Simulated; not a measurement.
# Atoms in YSeF

YSeF (space group Pnma, No. 62), a = 11.398 Å, b = 4.053 Å and c = 5.560 Å. This is the relaxed structure, by PBEsol.

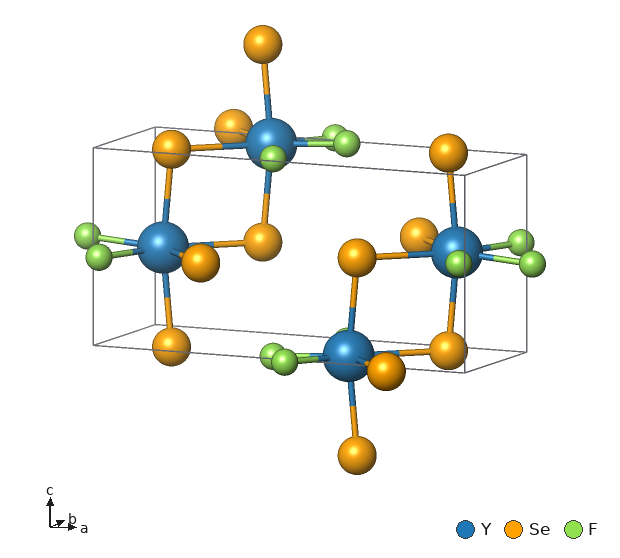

The frame is the conventional cell. Atoms beyond the cell are drawn where they complete the neighbours of those inside.

Each Y has four Se and three F neighbours, three at 2.27–2.32 Å and four at 2.79–2.93 Å, at the corners of a distorted pentagonal bipyramid. Each Se is bound to four Y. Each F is bound to three Y. Taken together, the bonds run through the whole crystal in three dimensions.

With 4 formula units in a cell of 256.8 Å³ the density is 4.83 g/cm³. The structure is taken as given: this run doesn't tell whether it is the form that the compound takes at room conditions.

Measured cost: 2.3 min on 1 thread of Arm Neoverse V2, shared host (cell relaxation, PBEsol, YSeF, 12 atoms, k-mesh 3×7×5, cutoff 420 eV).
